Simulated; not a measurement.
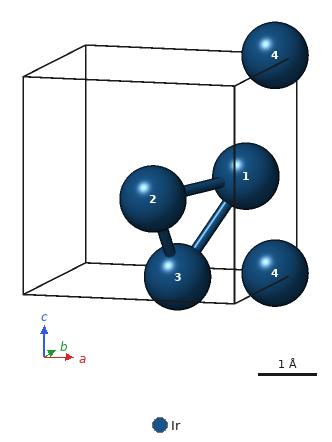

Fig. 1: The structure (ball-and-stick view of the cell of the calculation, seen slightly off an axis; bonded neighbours outside the cell are drawn too; atoms are numbered from 1 in the order of the input).

Single-point calculation of Ir

The run: single-point calculation of Ir (P1, 4 atoms in the cell). Method and program: DFT PBEsol, scalar-relativistic, plane waves, PAW, no spin polarisation.

The structure derives from an entry of the Crystallography Open Database. It belongs to a series of runs on one base structure; here: all atoms moved at random, sigma 0.4 A a component. Figures and captions count atoms from 1; the log counts them from 0 in places.

## Input
```yaml
crystal:
  lattice:
    - [3.8302304139, 0.0, 0.0]
    - [0.0, -3.8302304139, 0.0]
    - [0.0, 0.0, -3.8302304139]
  atoms:
    - { symbol: Ir, position: [-0.1113122385, 0.5595203421, 0.5002828089] }
    - { symbol: Ir, position: [0.5902966495, 0.0813967066, 0.452429931] }
    - { symbol: Ir, position: [0.6183056376, 0.3801731124, 0.0527743587] }
    - { symbol: Ir, position: [-0.0972900486, -0.0210901611, -0.0054870986] }
basis:
  ecutwfc: 420
kpoints:
  mp_grid: { grid: [10, 10, 10] }
hamiltonian:
  xc: pbesol
scf:
  occupations: { method: gaussian, width: 0.15 }
output:
  forces: true
  stress: true
  eigenvalues: true
```

Launched with:
```bash
dft run input.yaml --threads 1 --pin off --max-ram 2560MiB --backend cpu --events-out ev --progress --plain --runs-dir out
```

## Output
```
Engine: dft, aarch64-unknown-linux-gnu
Pseudopotentials: kind: paw
Pseudopotential: Ir, paw, valence charge 17, recommended cutoff 420 eV (normal), Ir.paw
Functional definition: PBEsol
  exchange = pbesol_x
  correlation = pbesol_c
Crystal: 4 atoms, lattice volume = 56.192 Å³
Basis set: ecut = 420 eV, 1045 PW (Γ), exchange–correlation on 54×54×54 points (8 copies of the dense FFT grid, shifted against one another)
Bands: 41, of which v1, the nominal top of the filled ones, is band 34 counted from 1 (33 counted from 0)
Symmetry: 1 space group operations
Space group: P1 (ITA 1), of the structure as read, at distance tolerance 3.8e-5 Å
k-points: 504 of 1000 (time reversal used)
Non-local potential: Ir, projectors of the file, l = 0: 3, l = 1: 2, l = 2: 2, l = 3: 1
PAW form: soft (Blöchl's): semilocal exchange-correlation on the pseudo side does not see the compensation charge
PAW frozen core: Ir, regenerated for the run's functional, and the local potential with it (the file was generated under x = pbe(κ = 0.804, μ = 0.2195149727645171), c = pbe(β = 0.06672455060314922))
PAW one-centre angular grid: Ir, 590 points (default); XC on 64 Gauss nodes
Initial density: superposition of atomic densities (neutral atoms: chi_scale 0, normalization atom), corrected by the library's trained network
Initial wavefunctions: pseudopotential atomic-orbital guess
Functional: x = pbesol(κ = 0.804, μ = 0.12345679012345678), c = pbesol(β = 0.046)
SCF iter   1: F=—  HF=-47174.377132 eV  |F-HF|=—  |Δ(HF+E_count)|=         —  Δρ=2.58e-2  dr2=3.07e-1  ethr=1.77e-3  ⟨swp⟩=5.9  Hψ=77738  notcnv=0
preconditioner: auto → Kerker (q_TF=auto, 2.816 Å⁻¹)  [metal: Δε(μ)=0.001 eV  Ē_g=8.871 eV  σ=0.150 eV  W_gap=0.00  n_scr=18 (ndim 8)  ℏωp=29.7 eV  f_vac=0.000  D(μ)=3.32/eV (n_scr^D=26)]
SCF iter   2: F=—  HF=-47174.344228 eV  |F-HF|=—  |Δ(HF+E_count)|=   3.29e-2  Δρ=1.36e-2  dr2=8.74e-2  ethr=4.52e-4  ⟨swp⟩=1.0  Hψ=24696  notcnv=0
SCF iter   3: F=—  HF=-47174.324653 eV  |F-HF|=—  |Δ(HF+E_count)|=   1.96e-2  Δρ=1.64e-3  dr2=1.53e-3  ethr=1.29e-4  ⟨swp⟩=2.6  Hψ=28337  notcnv=0
SCF iter   4: F=—  HF=-47174.324379 eV  |F-HF|=—  |Δ(HF+E_count)|=   2.74e-4  Δρ=3.34e-4  dr2=7.77e-5  ethr=2.25e-6  ⟨swp⟩=2.0  Hψ=29040  notcnv=0
SCF iter   5: F=—  HF=-47174.324370 eV  |F-HF|=—  |Δ(HF+E_count)|=   9.71e-6  Δρ=9.22e-5  dr2=5.38e-6  ethr=1.14e-7  ⟨swp⟩=2.6  Hψ=29384  notcnv=0
SCF iter   6: F=—  HF=-47174.324369 eV  |F-HF|=—  |Δ(HF+E_count)|=   6.28e-7  Δρ=1.96e-5  dr2=2.63e-7  ethr=7.92e-9  ⟨swp⟩=2.1  Hψ=26786  notcnv=0
SCF iter   7: F=-47174.324369 eV  HF=-47174.324369 eV  |F-HF|=5.89e-9  |Δ(HF+E_count)|=   2.52e-8  Δρ=4.52e-6  dr2=1.44e-8  ethr=1.47e-10  ⟨swp⟩=9.3  Hψ=79753  notcnv=0
SCF 1 converged in 7 iterations: F = -47174.324369 eV  dr2 = 1.44e-8
  greatest PAW one-centre occupation: 1.016 electrons in one spin orbital (limit 2), on the Ir atom at site 2 (counted from 0), in its partial waves of l = 1
SCF converged after 7 iterations
Free energy (F): -47174.324369 eV
Harris-Foulkes:  -47174.324369 eV  (|F-HF|=5.89e-9)
Internal energy: -47174.287693 eV  (E = F + TS)
E sigma→0 (E₀):  -47174.306031 eV
Entropy (-TS):   -0.036676 eV (-9.169 meV/atom)
Fermi energy:    26.490137 eV
--- Per-component energies (eV) ---
  E_band       = -387.175981
  E_kinetic    = 2572.661956
  E_local      = -6147.685908  (includes V_loc(G=0)·N_el)
  E_nonlocal   = 331.140629
  E_hartree    = 2519.857585
  E_xc         = -1083.624658
  E_vxc        = -1221.776384  (∫ρ·V_xc dr)
  E_paw        = -36373.015346  (= ΣΔE_a)
  E_vpaw       = -961.229117  (= ΣTr[D̂ρ^β])
  E_aug_tail   = 0.000228  (compensation charges beyond the density's cutoff)
  E_ewald      = -8994.683317
  E_core_change = 1.061139  (= ΣΔE_core)
  E_smearing   = -0.036676  (= −TS)
  E_closure    = -0.000000  (closes the sum)
  Σ components = -47174.324369   (vs F -47174.324369, Δ=0.00e0)
--- Forces (eV/Å), atoms counted from 1 ---
  atom   1  Ir    15.33472413    -5.33048339    -8.72923428
  atom   2  Ir   -16.68102467    18.58472993   -24.55975405
  atom   3  Ir   -23.38338099   -35.82074980    24.37611912
  atom   4  Ir    24.72969541    22.56650058     8.91288644
  max |Σ_I F_I| component: 1.72e-5 eV/Å
--- Stress (GPa, compression-positive) ---
      114.400781      49.861442       8.843571
       49.861439     266.093801     -21.122187
        8.843572     -21.122187     254.549053
  P = ⅓ Tr σ = 211.6812 GPa (2116.812 kbar)
--- Band table (eV; the first three rows and the last of 504) ---
  k-point 0: bands = ["-68.5530", "-67.3550", "-67.1348", "-66.6336", "-28.4642", "-27.2830", "-25.6018", "-25.3505", "-24.3988", "-23.9910", "-23.7180", "-23.6509", "-23.3222", "-23.2971", "-23.0718", "-22.8730", "14.7367", "15.1476", "15.8359", "16.8168", "17.3358", "17.6650", "18.7460", "19.5279", "20.2695", "21.4006", "22.3091", "23.3095", "23.4711", "23.9693", "24.9813", "25.0522", "25.9719", "26.2683", "26.5491", "26.9218", "28.7649", "29.0490", "31.8793", "32.7376", "33.3681"]
  k-point 1: bands = ["-68.5501", "-67.3590", "-67.1340", "-66.6338", "-28.4628", "-27.2786", "-25.6082", "-25.3471", "-24.4079", "-23.9930", "-23.7214", "-23.6212", "-23.3317", "-23.2912", "-23.0723", "-22.8862", "14.8487", "15.0947", "15.9874", "16.8154", "17.2376", "17.8342", "18.7801", "19.4590", "20.0983", "21.3128", "22.1905", "23.1524", "23.3129", "24.1072", "25.0277", "25.2422", "25.8417", "26.3376", "26.4909", "27.2369", "28.3297", "28.8302", "31.8232", "32.8026", "33.4773"]
  k-point 2: bands = ["-68.5421", "-67.3694", "-67.1319", "-66.6343", "-28.4597", "-27.2668", "-25.6249", "-25.3306", "-24.4332", "-24.0052", "-23.7064", "-23.5740", "-23.3486", "-23.2841", "-23.0669", "-22.9182", "14.8254", "15.4593", "16.2127", "16.8133", "17.1889", "18.0183", "18.7804", "19.3466", "19.8794", "21.0852", "21.8424", "22.7283", "23.3084", "24.0817", "24.8442", "25.4539", "26.0194", "26.2607", "26.6355", "27.0947", "27.9501", "28.7847", "31.5787", "33.0084", "33.7402"]
  k-point 503: bands = ["-68.5021", "-67.3792", "-67.1479", "-66.6539", "-28.4158", "-27.1962", "-25.9249", "-25.1624", "-24.5656", "-23.7729", "-23.6436", "-23.5236", "-23.4559", "-23.1908", "-23.1705", "-22.9685", "14.8374", "15.2855", "16.2263", "16.7654", "17.3110", "18.4019", "18.9049", "19.7788", "21.4256", "22.1333", "22.6679", "22.9107", "23.4337", "23.6499", "24.0502", "24.7992", "26.1601", "26.6427", "27.2968", "27.4223", "27.7878", "28.7222", "28.9247", "29.3708", "30.8710"]
```

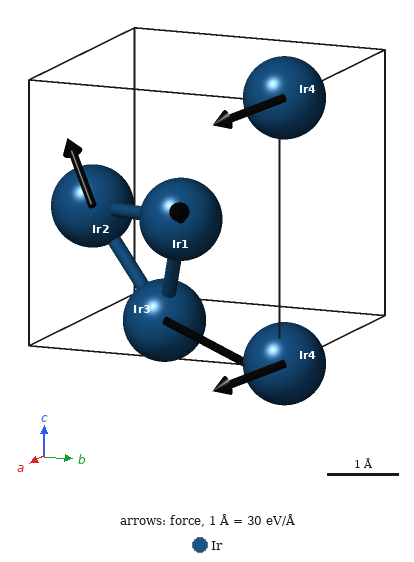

Fig. 2: Forces on the atoms as black arrows (ball-and-stick view of the cell of the calculation, seen slightly off an axis; bonded neighbours outside the cell are drawn too; atoms are numbered from 1 in the order of the input). The largest act on Ir3 (49.24 eV/Å); Ir2 (35.03 eV/Å); Ir4 (34.64 eV/Å); Ir1 (18.43 eV/Å). The geometry is not a stationary point of this energy.

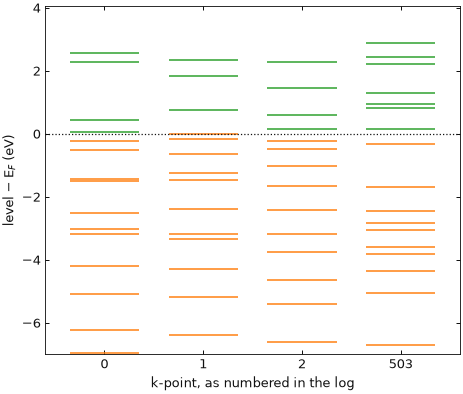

Fig. 3: Kohn–Sham levels near the Fermi level (dotted) at the few k-points that the log prints; levels within 0.02 eV of each other stand side by side. The system is metallic on the full mesh.

## Summary

```tsv
quantity	value
outcome	converged
space group (tolerance 0.01 Å)	P1 (1)
electrons treated	68
free energy	−47174.3244 eV
Fermi energy	26.490 eV
gap on the k-point mesh	none (metallic)
pressure	211.68 GPa
largest force (length of the vector)	49.235 eV/Å
hardware	1 thread of Arm Neoverse V2, 24 GiB of memory available, shared host
wall time	76 s
peak memory	0.94 GiB
```

Spin–orbit coupling is left out, which matters for Ir.
